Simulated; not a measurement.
# WSeS (model structure): what the settings do to the optical spectrum, part 2 of 2

Aim: to see which settings the spectrum of WSeS (model structure) depends on, and what each costs. The cell was made here by substitution or stacking, whether or not such a phase is known.

DFT, PBE, plane-wave PAW, default files, scalar-relativistic, independent-particle optical response without local fields.

So far. Step 5 (Hybrid HSE06): Against “PBE on a coarse mesh, 8×8×1”: The static polarisability goes from 7.00 to 5.50 Å and the least direct gap goes from 2.08 to 2.15 eV, at 115 times that run's time. Step 6 (Sum at the mesh points, 16×16×1): The static polarisability hardly moves (7.146 to 7.144 Å) and the least direct gap goes from 1.69 to 1.82 eV, in 51 % of the base run's time.

In doubt: masses and optical values from hybrid runs of this build are listed as unsure, which bears on optical spectra.

### 7. One more variant

In this try the input is made faulty on purpose, to show what that does.

The input, input.yaml:

```yaml
crystal:
  lattice:
    - [3.252950446, 2.8e-09, 0.0]
    - [-1.6264752255, 2.8171377221, 0.0]
    - [0.0, 0.0, 30.3348948149]
  atoms:
    - { symbol: W, position: [0.0, 0.0, 0.3194617807] }
    - { symbol: Se, position: [0.6666666667, 0.3333333333, 0.2630160237] }
    - { symbol: S, position: [0.6666666667, 0.3333333333, 0.3701275345] }
  periodic: [true, true, false]
kpoints:
  mp_grid: { grid: [9, 9, 1] }
scf:
  occupations: { method: fixed }
  max_iter: 60
hamiltonian:
  xc: pbe
  pseudopotentials: { kind: paw }
output:
  optics:
    e_range: [0, 12]
    de: 0.05
    sigma: 3.0
    nscf_kmesh: { grid: [18, 18, 1] }
    bands: { spectra_wanted_up_to: 12 }
```

On the command line:

```console
dft run input.yaml --threads 4 --pin off --max-ram 8192MiB --backend cpu --events-out ev --progress --plain --runs-dir out
```

Numbers of over 12 decimals in the logs are rounded to 6 here.

What it wrote:

```text
[...]
Crystal: 3 atoms, lattice volume = 277.989 Å³
Basis set: ecut = 420 eV, 5537 PW (Γ)
Bands: 22, of which v1, the nominal top of the filled ones, is band 18 counted from 1 (17 counted from 0)
Symmetry: 6 space group operations
[...]
k-points: 12 of 81 (time reversal used)
[...]
SCF iter   1: F=—  HF=-16758.018070 eV  |F-HF|=—  |Δ(HF+E_count)|=         —  Δρ=2.66e-3  dr2=1.08e-1  ethr=1.77e-3  ⟨swp⟩=7.2  Hψ=1444  notcnv=0  defer=20
[...]
SCF iter  12: F=-16758.018182 eV  HF=-16758.018182 eV  |F-HF|=3.27e-11  |Δ(HF+E_count)|=  1.20e-10  Δρ=1.51e-8  dr2=2.94e-12  ethr=1.00e-12  ⟨swp⟩=10.4  Hψ=1542  notcnv=0
SCF 1 converged in 12 iterations: F = -16758.018182 eV  dr2 = 2.94e-12
[...]
NSCF: frozen V_eff on 37 k-points
[...]
output.optics: what the bands over the 105 summed would add to eps1, eps2 and the energy-loss function is held between a lower and an upper bound (4 Lanczos steps). eps1, eps2 and their loss function (loss_summed_bands) are given on every row as the summed bands alone make them. Along an axis, on a row where the two bounds hold the loss function to about 1 % of the greater of itself and 0.5 % of |1/eps|, its cell (loss_completed) is given, with the completed eps1 and eps2 that it is formed of (a cell that is left empty reads nan in the table and null in the record). The two bounds hold it so along every axis on all 241 rows up to 12.000 eV. [rest of the remark cut]
SCF converged after 12 iterations
Free energy (F): -16758.018182 eV
[...]
Internal energy: -16758.018182 eV  (E = F + TS)
E sigma→0 (E₀):  -16758.018182 eV
Fermi energy:    -5.425240 eV
[...]
--- Band table (eV; the first three rows and the last of 12) ---
  k-point 0: bands = [... 14 lower, -7.6242, -6.6985, -6.6985, -5.4820, -2.5231, -2.5231, -2.2875, -2.2875]
  k-point 1: bands = [... 14 lower, -7.9368, -6.9409, -6.7251, -5.5776, -2.9072, -2.6819, -2.5289, -2.1595]
  k-point 2: bands = [... 14 lower, -7.9325, -7.1098, -7.0222, -6.0563, -3.3710, -2.8747, -2.5003, -1.5534]
  k-point 11: bands = [... 14 lower, -9.2040, -8.6561, -7.7314, -5.4252, -3.7310, -2.3200, -1.6796, -0.2499]
```

It took 52 s on 4 threads of Intel Xeon Platinum 8375C at 2.90GHz (Ice Lake), shared host; peak memory 1.4 GiB.

The run finished. A setting was moved off its sound value on purpose, so it serves as a test and not as the result.

The fault put into the input: lines several electronvolts wide (output.optics.sigma = 3.0).

The cure is to go back to the base run's input.

The static polarisability goes from 7.15 to 7.71 Å, the least direct gap stays at 1.69 eV and the strongest peak, at 3.05 eV before, now lies at 6.01 eV, at 1.3 times the base run's time. The lines are 3 eV wide here and 0.05 eV there, which moves peaks by itself.

The absorbance of the free sheet has structure finer than the step of the table below, so its rows give means over 0.5 eV, whole bins alone (the curve runs from 0 to 12 eV). Peaks (eV: height): sound run 2.55: 19.3, 3.05: 24.4, 3.50: 18.2, 4.05: 21.4, 5.40: 19.0, 6.40: 19.8, 7.05: 20.3; this run 6.00: 15.4.

The runs together. Absorbance of the free sheet against photon energy; means over each step:

```csv
photon energy (eV),sound run (%),this run (%)
0.5,0,0.345
1.0,0,1.27
1.5,0.518,2.72
2.0,4.30,4.57
2.5,11.7,6.64
3.0,17.2,8.75
3.5,14.6,10.7
4.0,18.6,12.4
4.5,16.5,13.8
5.0,13.7,14.7
5.5,16.6,15.3
6.0,14.8,15.4
6.5,16.4,15.3
7.0,14.9,15.0
7.5,8.47,14.5
8.0,10.5,14.0
8.5,9.08,13.4
9.0,10.0,13.0
9.5,11.5,12.6
10.0,12.2,12.2
10.5,13.1,11.9
11.0,13.8,11.6
11.5,11.7,11.3
```

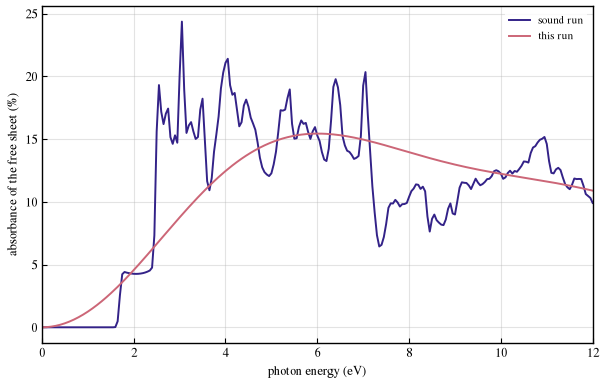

Absorbance of the free sheet, plotted against photon energy.

### 8. Scissors of 1.5 eV

A scissors shift moves all empty bands up rigidly, as a cheap stand-in for the quasiparticle correction.

input.yaml: that of step 7 with these lines changed.

```diff
@@ -14,3 +14,2 @@
   occupations: { method: fixed }
-  max_iter: 60
 hamiltonian:
@@ -22,3 +21,4 @@
     de: 0.05
-    sigma: 3.0
+    sigma: 0.05
+    scissors: 1.5
     nscf_kmesh: { grid: [18, 18, 1] }
```

What it wrote:

```text
[...]
Crystal: 3 atoms, lattice volume = 277.989 Å³
Basis set: ecut = 420 eV, 5537 PW (Γ)
Bands: 22, of which v1, the nominal top of the filled ones, is band 18 counted from 1 (17 counted from 0)
[...]
k-points: 12 of 81 (time reversal used)
[...]
SCF 1 converged in 12 iterations: F = -16758.018182 eV  dr2 = 2.94e-12
[...]
SCF converged after 12 iterations
Free energy (F): -16758.018182 eV
[...]
Fermi energy:    -5.425240 eV
[...]
(head of the table of spectra)
# eps_inf(xx yy zz) = 3.127846 3.127846 2.267114
# eps_inf_bands = all
# eps_inf_summed_bands(xx yy zz) = 3.104768 3.104768 2.246258
# eps_inf_completed(xx yy zz) = 3.127846 3.127846 2.267114
# k_sum = mesh_cells
# eps2_relative_error = 0.0005
# eps_inf_relative_error = 0.0042
# f_sum_n_eff(xx yy zz) = 20.994724 20.994724 21.323852 of n_electrons = 36.000000
# f_sum_n_eff_momentum_only(xx yy zz) = 20.202825 20.202825 20.514232
# n_bands = 45
# n_bands_set_by = photon_energy
# valid_up_to_ev = 15.364584
# evaluated_top_ev = 93.000000
# all_electron_strengths = true
# band_completion = completed
# lanczos_steps = 8
# wanted_up_to_ev = 12.000000
# change_inside_cells = 0.0005 (estimated)
```

Elapsed: 31 s, on 4 threads; peak memory 1.3 GiB.

Read-outs, printed or worked out from the files:

| Item | Value |
| --- | --- |
| static polarisability along x | 5.137 Å |
| onset (0.5 % absorbance, or the direct gap if higher) | 3.194 eV |
| strongest absorbance peak | 4.547 eV |
| peak absorbance | 31.75 % |
| least direct gap on the mesh | 3.194 eV |
| bands summed | 45 |
| spectra valid up to | 15.36 eV |
| program's estimate of the k-sum error in Im epsilon | 0.05 % |
| electrons in the f-sum | 20.99 |

The absorbance of the free sheet has structure finer than the step of the table below, so its rows give means over 0.5 eV, whole bins alone (the curve runs from 0 to 12 eV). Peaks (eV: height): base run 2.55: 19.3, 3.05: 24.4, 3.50: 18.2, 4.05: 21.4, 5.40: 19.0, 6.40: 19.8, 7.05: 20.3; scissors of 1.5 eV 4.05: 26.9, 4.55: 31.7, 5.55: 26.8, 6.90: 22.8, 7.90: 23.2, 8.55: 23.5, 9.65: 13.2.

The runs together. Table of absorbance of the free sheet by photon energy; means over each step:

```csv
photon energy (eV),base run (%),scissors of 1.5 eV (%)
1.0,0,0
1.5,0.518,0
2.0,4.30,0
2.5,11.7,0
3.0,17.2,0.935
3.5,14.6,7.26
4.0,18.6,16.8
4.5,16.5,23.3
5.0,13.7,19.5
5.5,16.6,23.7
6.0,14.8,20.7
6.5,16.4,17.0
7.0,14.9,20.1
7.5,8.47,17.8
8.0,10.5,19.3
8.5,9.08,17.4
9.0,10.0,9.97
9.5,11.5,12.2
10.0,12.2,10.5
10.5,13.1,11.5
11.0,13.8,13.0
11.5,11.7,13.8
```

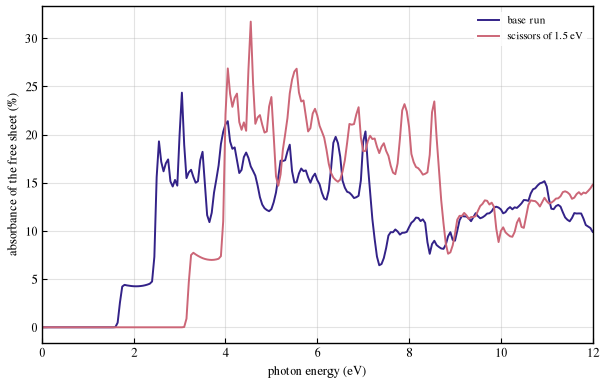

Absorbance of the free sheet, plotted against photon energy.

The static polarisability goes from 7.15 to 5.14 Å, the least direct gap goes from 1.69 to 3.19 eV, the onset goes from 1.69 to 3.19 eV and the strongest peak goes from 3.05 to 4.55 eV, in 78 % of the base run's time.

### 9. The ladder

Missteps, static runs and runs along another axis are left out of this table.

Times are for 4 threads of Intel Xeon Platinum 8375C at 2.90GHz (Ice Lake), shared host. Results by setting:

| no. | run | least direct gap on the mesh (eV) | static polarisability along x (Å) | time | memory (GiB) |
| --- | --- | --- | --- | --- | --- |
| 1 | spectrum | 1.694 | 7.146 | 40 s | 1.4 |
| 2 | PBE on a coarse mesh, 8×8×1 (k not converged) | 2.078 | 7.003 | 4.7 s | 0.60 |
| 3 | hybrid HSE06 (k not converged) | 2.153 | 5.496 | 9.1 min | 2.8 |
| 4 | sum at the mesh points, 16×16×1 (k not converged) | 1.820 | 7.144 | 20 s | 0.91 |
| 5 | scissors of 1.5 eV | 3.194 | 5.137 | 31 s | 1.3 |

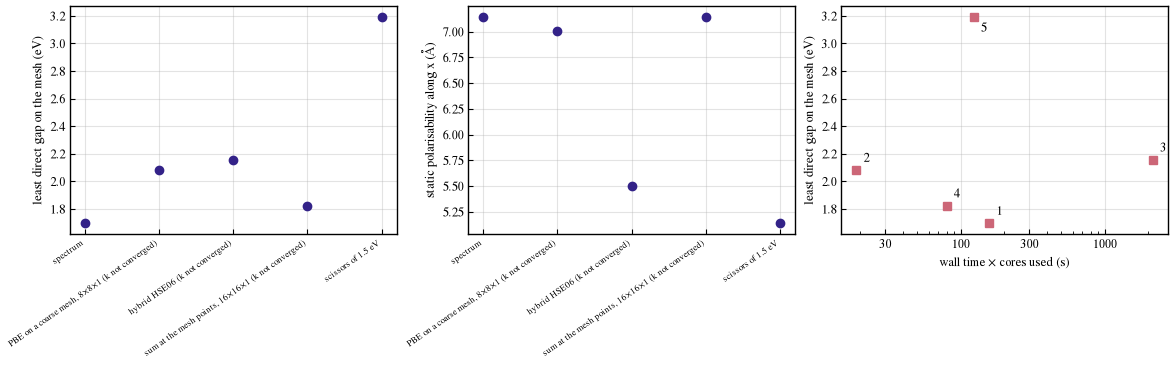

The series as plots; the last panel sets the first result against cost, with the runs numbered as in the table.

### 10. What came out

```yaml
static_polarisability_along_x: 7.15 Å
onset_0p5_absorbance_or_the_direct_gap_if_higher: 1.69 eV
strongest_absorbance_peak: 3.05 eV
peak_absorbance: 24.4 %
```

**Reading.** The static polarisability, missteps apart, moves most in “scissors of 1.5 eV” (-28 %), “hybrid HSE06, against PBE on a coarse mesh, 8×8×1” (-22 %) and “PBE on a coarse mesh, 8×8×1” (-2 %). It changes by under 1 % in “sum at the mesh points, 16×16×1”. Lines 0.05 eV wide carry a tail of absorption under the direct gap, past the threshold already at 1.65 eV. Across the runs of step 9 the least direct gap on the mesh runs from 1.69 eV (spectrum) to 3.19 eV (scissors of 1.5 eV), while the wall time spans a factor of 115. Excitons and phonon-assisted transitions are missing, and so are local fields; PBE gaps are as a rule too small, which pulls the onset down and the polarisability up. In the base run ε includes the program's bounded estimate of what the bands above those summed add. Spin-orbit coupling is left out although heavy atoms are present. In the base run the cell is 30.3 Å high, and the in-plane polarisability is (ε − 1) times that height over 4π; a run in another cell uses its own height.

[Logs are printed without paths, hosts, clocks, repeated set-up lines and the standing remarks that a program may print on its own settings, such as how far it seeks lower states.]

[Hosts, paths, dates, database ids (printed as entryN), source tags and the programs' standing remarks are cut or masked in the printed files.]
